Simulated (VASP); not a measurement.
**GaN: GW quasiparticle gap**

Wanted: how far GW moves the Kohn-Sham levels of GaN. The cell is of the wurtzite type, one of the forms listed for this formula. The start is a cell from a database of measured crystal structures.

Calculated with VASP 6.6.1; PBE; plane waves and PAW (Ga_d_GW, N_GW), in the first sound run; inputs show where later runs differ.

Experimental background.

“Studying electronic properties in GaN without electrical contacts using γ-γ vs e−-γ Perturbed Angular Correlations” (2019, pmc:6823545) quotes from earlier work for GaN, wurtzite (bulk crystal): band gap (direct gap at Gamma, earlier experiment) 3.503 ± 0.005 eV [Cited literature value; temperature and sample not stated].

The database entry behind the starting cell has ideal inner coordinates that were not refined, so it need not match the best structure at ambient conditions.

## Step 1: Starting point

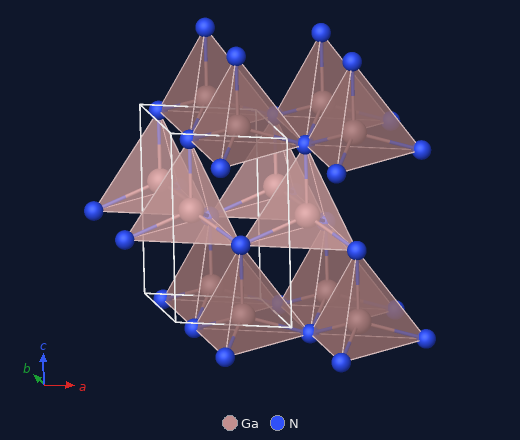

Start, viewed slightly off an axis; gallium pink, nitrogen blue. 2×2×1 cells are drawn. Some periodic images of atoms are drawn too.

## Step 2: Ground state, k-mesh 3×3×2

The orbitals come from a self-consistent PBE run with a tight EDIFF and a narrow smearing. KPOINTS_OPT adds the bands along a path, which shows whether the mesh holds the band edges.

Contents of INCAR:

```
SYSTEM = GaN
PREC = Accurate
ENCUT = 450
EDIFF = 1E-08
NELM = 100
ISMEAR = 0
SIGMA = 0.01
LREAL = .FALSE.
ALGO = Normal
GGA = PE
NBANDS = 24
LORBIT = 11
LWAVE = .TRUE.
LCHARG = .FALSE.
KPAR = 2
```

Contents of POSCAR:

```
GaN
1.0
    3.1900000000      0.0000000000      0.0000000000
   -1.5950000000      2.7626210381      0.0000000000
    0.0000000000      0.0000000000      5.1890000000
Ga N
2 2
Direct
    0.6666666667      0.3333333333      0.0000000000
    0.3333333333      0.6666666667      0.5000000000
    0.6666666667      0.3333333333      0.3750000000
    0.3333333333      0.6666666667      0.8750000000
```

Contents of KPOINTS:

```
Automatic mesh
0
Gamma
3 3 2
0 0 0
```

Contents of KPOINTS_OPT:

```
Line mode
12
Line-mode
Reciprocal
  0.00000000   0.00000000   0.00000000 GAMMA
  0.50000000   0.00000000   0.00000000 M

  0.50000000   0.00000000   0.00000000 M
  0.33333333   0.33333333   0.00000000 K

  0.33333333   0.33333333   0.00000000 K
  0.00000000   0.00000000   0.00000000 GAMMA

  0.00000000   0.00000000   0.00000000 GAMMA
  0.00000000   0.00000000   0.50000000 A

  0.00000000   0.00000000   0.50000000 A
  0.50000000   0.00000000   0.50000000 L

  0.50000000   0.00000000   0.50000000 L
  0.33333333   0.33333333   0.50000000 H

  0.33333333   0.33333333   0.50000000 H
  0.00000000   0.00000000   0.50000000 A

  0.50000000   0.00000000   0.50000000 L
  0.50000000   0.00000000   0.00000000 M

  0.33333333   0.33333333   0.00000000 K
  0.33333333   0.33333333   0.50000000 H
```

The projector-augmented-wave data sets are Ga_d_GW and N_GW (PBE family, release 64).

Started as:

```
$ mpirun -np 8 vasp_std
```

What it wrote:

```text
[banner, memory and clock lines left out]
running    8 mpi-ranks, on    1 nodes
 distrk:  each k-point on    4 cores,    2 groups
 distr:  one band on    1 cores,    4 groups

 POSCAR found type information on POSCAR GaN
 POSCAR found :  2 types and       4 ions
|                                                                             |
|           W    W    AA    RRRRR   N    N  II  N    N   GGGG   !!!           |
|           W    W   A  A   R    R  NN   N  II  NN   N  G    G  !!!           |
|           W    W  A    A  R    R  N N  N  II  N N  N  G       !!!           |
|           W WW W  AAAAAA  RRRRR   N  N N  II  N  N N  G  GGG   !            |
|           WW  WW  A    A  R   R   N   NN  II  N   NN  G    G                |
|           W    W  A    A  R    R  N    N  II  N    N   GGGG   !!!           |
|                                                                             |
|     For optimal performance we recommend to set                             |
|       NCORE = 2 up to number-of-cores-per-socket                            |
|     NCORE specifies how many cores store one orbital (NPAR=cpu/NCORE).      |
|     This setting can greatly improve the performance of VASP for DFT.       |
|     The default, NCORE=1 might be grossly inefficient on modern             |
|     multi-core architectures or massively parallel machines. Do your        |
|     Unfortunately you need to use the default for GW and RPA                |
|     calculations (for HF NCORE is supported but not extensively tested      |
|     yet).                                                                   |
|                                                                             |

 LDA part: xc-table for (Slater+PW92), standard interpolation
 POSCAR, INCAR and KPOINTS ok, starting setup
 FFT: planning ... GRIDC
 FFT: planning ... GRID_SOFT
 FFT: planning ... GRID
 WAVECAR not read
 entering main loop
       N       E                     dE             d eps       ncg     rms          rms(c)
DAV:   1     0.390289302875E+03    0.39029E+03   -0.18497E+04   288   0.230E+03
DAV:   2     0.238367215989E+02   -0.36645E+03   -0.35499E+03   320   0.531E+02
DAV:   3    -0.262397457504E+02   -0.50076E+02   -0.49527E+02   360   0.230E+02
DAV:   4    -0.281115759650E+02   -0.18718E+01   -0.18672E+01   352   0.530E+01
DAV:   5    -0.281766346174E+02   -0.65059E-01   -0.65038E-01   416   0.884E+00    0.158E+01
DAV:   6    -0.239143790490E+02    0.42623E+01   -0.13150E+01   520   0.616E+01    0.727E+00
DAV:   7    -0.239909236063E+02   -0.76545E-01   -0.13796E+00   344   0.117E+01    0.449E+00
DAV:   8    -0.239897506743E+02    0.11729E-02   -0.16593E-01   448   0.776E+00    0.755E-01
DAV:   9    -0.239784265386E+02    0.11324E-01   -0.62840E-02   432   0.615E+00    0.148E-01
DAV:  10    -0.239787175639E+02   -0.29103E-03   -0.47294E-03   456   0.886E-01    0.936E-02
DAV:  11    -0.239788660711E+02   -0.14851E-03   -0.10628E-03   472   0.537E-01    0.426E-02
DAV:  12    -0.239788487630E+02    0.17308E-04   -0.16339E-04   448   0.157E-01    0.381E-03
DAV:  13    -0.239788506689E+02   -0.19059E-05   -0.73771E-06   432   0.407E-02    0.403E-03
DAV:  14    -0.239788504934E+02    0.17546E-06   -0.21360E-06   416   0.324E-02    0.828E-04
DAV:  15    -0.239788505383E+02   -0.44847E-07   -0.26021E-07   488   0.838E-03    0.681E-04
DAV:  16    -0.239788505264E+02    0.11874E-07   -0.34756E-08   312   0.208E-03    0.596E-05
DAV:  17    -0.239788505223E+02    0.41273E-08   -0.91102E-09   232   0.879E-04
   1 F= -.23978851E+02 E0= -.23978851E+02  d E =-.219893E-38
 Start KPOINTS_OPT (optional k-point list driver)
k-point batch [1-6\108]
       N       E                     dE             ncg
DAV:   1     0.142637317000E+04    0.45929E+02      296
DAV:   2    -0.671667161212E+03   -0.20980E+04      328
DAV:   3    -0.965402374248E+03   -0.29374E+03      352
DAV:   4    -0.977056136170E+03   -0.11654E+02      384
DAV:   5    -0.977431900772E+03   -0.37576E+00      376
DAV:   6    -0.977450741640E+03   -0.18841E-01      432
DAV:   7    -0.977451128328E+03   -0.38669E-03      400
DAV:   8    -0.977451144280E+03   -0.15952E-04      456
DAV:   9    -0.977451144618E+03   -0.33791E-06      408
DAV:  10    -0.977451144630E+03   -0.11775E-07      312
DAV:  11    -0.977451144632E+03   -0.21245E-08      264
[...]
k-point batch [103-108\108]
       N       E                     dE             ncg
DAV:   1     0.131805198744E+04   -0.72025E+04      288
DAV:   2    -0.802555984367E+03   -0.21206E+04      320
DAV:   3    -0.106983546986E+04   -0.26728E+03      384
DAV:   4    -0.107925046961E+04   -0.94150E+01      352
DAV:   5    -0.107956293804E+04   -0.31247E+00      392
DAV:   6    -0.107958213714E+04   -0.19199E-01      384
DAV:   7    -0.107958233587E+04   -0.19873E-03      400
DAV:   8    -0.107958234701E+04   -0.11144E-04      400
DAV:   9    -0.107958234711E+04   -0.10352E-06      384
DAV:  10    -0.107958234712E+04   -0.15000E-08      224
 writing wavefunctions
```

Elapsed: 20 s, on 8 MPI ranks of AMD EPYC 7R43, shared host; peak memory 0.77 GiB.

The logs omit lines about the potential files and the build; timing stands in the text.

OUTCAR, selected parts (step 2):

```text
ion  position               nearest neighbor table
   1  0.667  0.333  0.000-   3 1.95   4 1.95   4 1.95   4 1.95
   2  0.333  0.667  0.500-   4 1.95   3 1.95   3 1.95   3 1.95
   3  0.667  0.333  0.375-   1 1.95   2 1.95   2 1.95   2 1.95
   4  0.333  0.667  0.875-   2 1.95   1 1.95   1 1.95   1 1.95

  LATTYP: Found a hexagonal cell.
 ALAT       =     3.1900000000
 C/A-ratio  =     1.6266457680

 Subroutine GETGRP returns: Found 12 space group operations
 (whereof  6 operations were pure point group operations)

The static configuration has the point symmetry C_3v.
 The point group associated with its full space group is C_6v.

 Found      6 irreducible k-points:

   k-points           NKPTS =      6   k-points in BZ     NKDIM =      6   number of bands    NBANDS=     24

   dimension x,y,z NGX =    24 NGY =   24 NGZ =   36
   dimension x,y,z NGXF=    48 NGYF=   48 NGZF=   72

   ENCUT  =  450.0 eV  33.07 Ry    5.75 a.u.   5.52  5.52  8.98*2*pi/ulx,y,z

   NELECT =      36.0000    total number of electrons

 k-points in reciprocal lattice and weights: Automatic mesh
   0.00000000  0.00000000  0.00000000       0.056
   0.33333333 -0.00000000  0.00000000       0.333
   0.33333333  0.33333333  0.00000000       0.111
   0.00000000  0.00000000  0.50000000       0.056
   0.33333333 -0.00000000  0.50000000       0.333
   0.33333333  0.33333333  0.50000000       0.111

 average (electrostatic) potential at core
       1 -63.7151       2 -63.7151       3 -61.2249       4 -61.2249

 E-fermi :   5.3079

 k-point     1 :       0.0000    0.0000    0.0000
  band No.  band energies     occupation
    ...
     14       4.1673      2.00000
     15       4.1673      2.00000
     16       5.1448      2.00000
     17       5.2176      2.00000
     18       5.2176      2.00000
     19       7.0777      0.00000
     20       9.3945      0.00000
     21      14.3845      0.00000
     22      14.9963      0.00000
     23      14.9963      0.00000
    ...

 k-point     2 :       0.3333   -0.0000    0.0000
  band No.  band energies     occupation
    ...
     14       0.2941      2.00000
     15       1.2919      2.00000
     16       2.8189      2.00000
     17       3.9053      2.00000
     18       4.4762      2.00000
     19      10.0322      0.00000
     20      10.8717      0.00000
     21      11.8662      0.00000
     22      13.6007      0.00000
     23      15.4786      0.00000
    ...

 k-point     3 :       0.3333    0.3333    0.0000
  band No.  band energies     occupation
    ...
     14      -0.1564      2.00000
     15      -0.0905      2.00000
     16       2.1818      2.00000
     17       2.1818      2.00000
     18       2.5046      2.00000
     19      10.2712      0.00000
     20      12.9742      0.00000
     21      12.9742      0.00000
     22      13.5963      0.00000
     23      15.0159      0.00000
    ...

  Total        1.1313782      1.1313782      0.9810952      0.0000000      0.0000000      0.0000000
  in kB       39.6390018     39.6390018     34.3736836      0.0000000      0.0000000      0.0000000
  external PRESSURE =      37.8838957 kB  Pullay stress =       0.0000000 kB

  energy-cutoff  :      450.00
  volume of cell :       45.73
      direct lattice vectors                 reciprocal lattice vectors
     3.190000000  0.000000000  0.000000000     0.313479624  0.180987545  0.000000000
    -1.595000000  2.762621038  0.000000000     0.000000000  0.361975090  0.000000000
     0.000000000  0.000000000  5.189000000     0.000000000  0.000000000  0.192715359

 POSITION                                       TOTAL-FORCE (eV/Angst)
 -----------------------------------------------------------------------------------
      1.59500      0.92087      0.00000        -0.000000     -0.000000     -0.100725
     -0.00000      1.84175      2.59450         0.000000      0.000000     -0.100725
      1.59500      0.92087      1.94588        -0.000000     -0.000000      0.100725
     -0.00000      1.84175      4.54038        -0.000000      0.000000      0.100725
 -----------------------------------------------------------------------------------
    total drift:                                0.000000     -0.000000      0.000287

  FREE ENERGIE OF THE ION-ELECTRON SYSTEM (eV)
  ---------------------------------------------------
  free  energy   TOTEN  =       -23.9788505223 eV

  energy  without entropy=      -23.9788505223  energy(sigma->0) =      -23.97885052

 total charge
# of ion       s       p       d       tot
------------------------------------------
    1        0.769   0.901  10.131  11.800
    2        0.769   0.901  10.131  11.800
    3        1.187   2.476   0.000   3.663
    4        1.187   2.476   0.000   3.663
--------------------------------------------------
tot          3.911   6.755  20.262  30.927

[... 3 further parts left out ...]
```

Numbers from this step:

- free energy (TOTEN): -23.98 eV
- Fermi energy: 5.308 eV
- pressure: 3.788 GPa
- least gap on mesh and path: 1.860 eV
- least direct gap on mesh and path: 1.860 eV

The highest empty bands on the path are converged less tightly, to about 0.1 eV. The electronic bands at the labelled points (eV, zero at the valence-band top; v1 is the highest filled band, c1 the lowest empty one):

| point | v4 | v3 | v2 | v1 | c1 | c2 | c3 | c4 |
| --- | --- | --- | --- | --- | --- | --- | --- | --- |
| Γ | -1.05 | -0.07 | 0.00 | 0.00 | 1.86 | 4.18 | 9.17 | 9.78 |
| M | -4.26 | -2.76 | -2.26 | -0.99 | 4.98 | 5.49 | 5.99 | 8.56 |
| K | -5.31 | -3.04 | -3.04 | -2.71 | 5.05 | 7.76 | 7.76 | 8.38 |
| Γ | -1.05 | -0.07 | 0.00 | 0.00 | 1.86 | 4.18 | 9.17 | 9.78 |
| A | -0.54 | -0.54 | -0.54 | -0.54 | 4.19 | 4.19 | 8.42 | 8.42 |
| L | -1.95 | -1.95 | -1.93 | -1.93 | 4.32 | 4.32 | 7.70 | 7.70 |
| H | -4.21 | -4.21 | -1.51 | -1.51 | 6.35 | 6.35 | 7.26 | 7.26 |
| A | -0.54 | -0.54 | -0.54 | -0.54 | 4.19 | 4.19 | 8.42 | 8.42 |
| jump to L | -1.95 | -1.95 | -1.93 | -1.93 | 4.32 | 4.32 | 7.70 | 7.70 |
| M | -4.26 | -2.76 | -2.26 | -0.99 | 4.98 | 5.49 | 5.99 | 8.56 |
| jump to K | -5.31 | -3.04 | -3.04 | -2.71 | 5.05 | 7.76 | 7.76 | 8.38 |
| H | -4.21 | -4.21 | -1.51 | -1.51 | 6.35 | 6.35 | 7.26 | 7.26 |

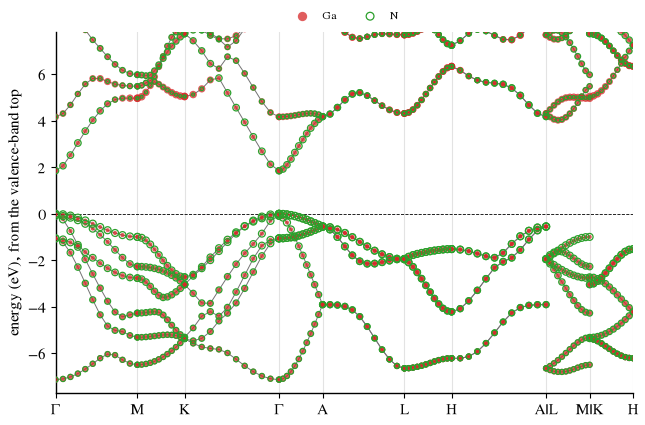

Electronic bands along the path; dots are coloured as in the legend, and their area grows with the weight.

The cell has a gap of 1.86 eV on mesh and path and a pressure of +3.8 GPa, which holds the misfit of the given cell and coordinates with this functional, and any error of cutoff, mesh and data sets. Spin-orbit coupling is left out, which can shift or reorder these edges. Forces of up to 0.10 eV/Å remain in these settings.

## Step 3: Empty bands, k-mesh 3×3×2

The next step needs empty bands that the ground-state run didn't converge, so the Hamiltonian is diagonalised exactly for NBANDS bands, in a single step. LOPTICS writes the k-derivatives of the orbitals (WAVEDER), which give the long-wavelength limit of the screening.

Contents of INCAR:

```
SYSTEM = GaN
PREC = Accurate
ENCUT = 450
ISMEAR = 0
SIGMA = 0.01
LREAL = .FALSE.
GGA = PE
NBANDS = 104
ALGO = Exact
NELM = 1
LWAVE = .TRUE.
LCHARG = .FALSE.
LOPTICS = .TRUE.
NEDOS = 1000
CSHIFT = 0.1
```

POSCAR is that of step 2.

KPOINTS is that of step 2.

Started as:

```
$ mpirun -np 8 vasp_std
```

What it wrote:

```text
[banner, memory and clock lines left out]
running    8 mpi-ranks, on    1 nodes
 distrk:  each k-point on    8 cores,    1 groups
 distr:  one band on    1 cores,    8 groups

 POSCAR found type information on POSCAR GaN
 POSCAR found :  2 types and       4 ions
 [... a notice as in an earlier step ...]

 LDA part: xc-table for (Slater+PW92), standard interpolation
 found WAVECAR, reading the header
  number of bands has changed, file:    24 present:   104
  trying to continue reading WAVECAR, but it might fail
 POSCAR, INCAR and KPOINTS ok, starting setup
 FFT: planning ... GRIDC
 FFT: planning ... GRID_SOFT
 FFT: planning ... GRID
 reading WAVECAR
 random initialization beyond band           24
 the WAVECAR file was read successfully
 initial charge from wavefunction
 entering main loop
       N       E                     dE             d eps       ncg     rms          rms(c)
DIA:   1    -0.239788505239E+02   -0.23979E+02    0.00000E+00     0   0.000E+00
   1 F= -.23978851E+02 E0= -.23978851E+02  d E =-.399735E-12
 writing wavefunctions
 optical routines
 imaginary and real dielectric function
 recalculating local potential from charge density
 direction            1
 direction            2
 direction            3
```

Wall time 6.8 s (8 MPI ranks); peak memory 0.88 GiB; 47 s of CPU time.

From OUTCAR (step 3):

```text
 Found      6 irreducible k-points:

   k-points           NKPTS =      6   k-points in BZ     NKDIM =      6   number of bands    NBANDS=    104

   NELECT =      36.0000    total number of electrons

 E-fermi :   5.2636

 k-point     1 :       0.0000    0.0000    0.0000
  band No.  band energies     occupation
    ...
     14       4.1673      2.00000
     15       4.1673      2.00000
     16       5.1448      2.00000
     17       5.2176      2.00000
     18       5.2176      2.00000
     19       7.0777      0.00000
     20       9.3945      0.00000
     21      14.3846      0.00000
     22      14.9963      0.00000
     23      14.9963      0.00000
    ...

 k-point     2 :       0.3333   -0.0000    0.0000
  band No.  band energies     occupation
    ...
     14       0.2941      2.00000
     15       1.2920      2.00000
     16       2.8190      2.00000
     17       3.9053      2.00000
     18       4.4763      2.00000
     19      10.0322      0.00000
     20      10.8717      0.00000
     21      11.8662      0.00000
     22      13.6007      0.00000
     23      15.4786      0.00000
    ...

  Total        1.1329199      1.1329199      0.9826184      0.0000000     -0.0000000      0.0000000
  in kB       39.6930192     39.6930192     34.4270493      0.0000000     -0.0000000      0.0000000
  external PRESSURE =      37.9376959 kB  Pullay stress =       0.0000000 kB

 POSITION                                       TOTAL-FORCE (eV/Angst)
 -----------------------------------------------------------------------------------
      1.59500      0.92087      0.00000         0.000000     -0.000000     -0.100720
     -0.00000      1.84175      2.59450        -0.000000      0.000000     -0.100720
      1.59500      0.92087      1.94588         0.000000      0.000000      0.100720
     -0.00000      1.84175      4.54038         0.000000      0.000000      0.100720
 -----------------------------------------------------------------------------------
    total drift:                                0.000000     -0.000000      0.000274

  FREE ENERGIE OF THE ION-ELECTRON SYSTEM (eV)
  ---------------------------------------------------
  free  energy   TOTEN  =       -23.9788505239 eV

  energy  without entropy=      -23.9788505239  energy(sigma->0) =      -23.97885052

 plasma frequency squared (from intraband transitions) (eV^2)
  --------------------------------------------------------------------------------------
       0.000      -0.000       0.000
       0.000       0.000       0.000
       0.000       0.000       0.000

[... 9 parts as in an earlier step ...]

[... 4 further parts left out ...]
```

WAVECAR now holds 104 bands for 36 electrons. Its independent-particle dielectric tensor has xx, yy, zz = 12.1, 12.1, 10.0 on this mesh, which isn't tested for convergence in mesh or bands and lacks local fields.

(Continued in part 2 of 3.)

[Lines on the potential files, build, host, timing and source positions are cut from VASP's logs without a mark.]

[Logs are printed without paths, hosts, clocks, repeated set-up lines and the standing remarks that a program may print on its own settings, such as how far it seeks lower states.]

[Hosts, paths, dates, database ids (printed as entryN), source tags and the programs' standing remarks are cut or masked in the printed files.]

[Pressures printed for these runs are not shown converged in the cutoff: they can be off by several GPa and have the wrong sign.]

[In band tables of VASP the shares of atoms and orbitals are scaled to a sum of 1 inside the atoms' spheres.]
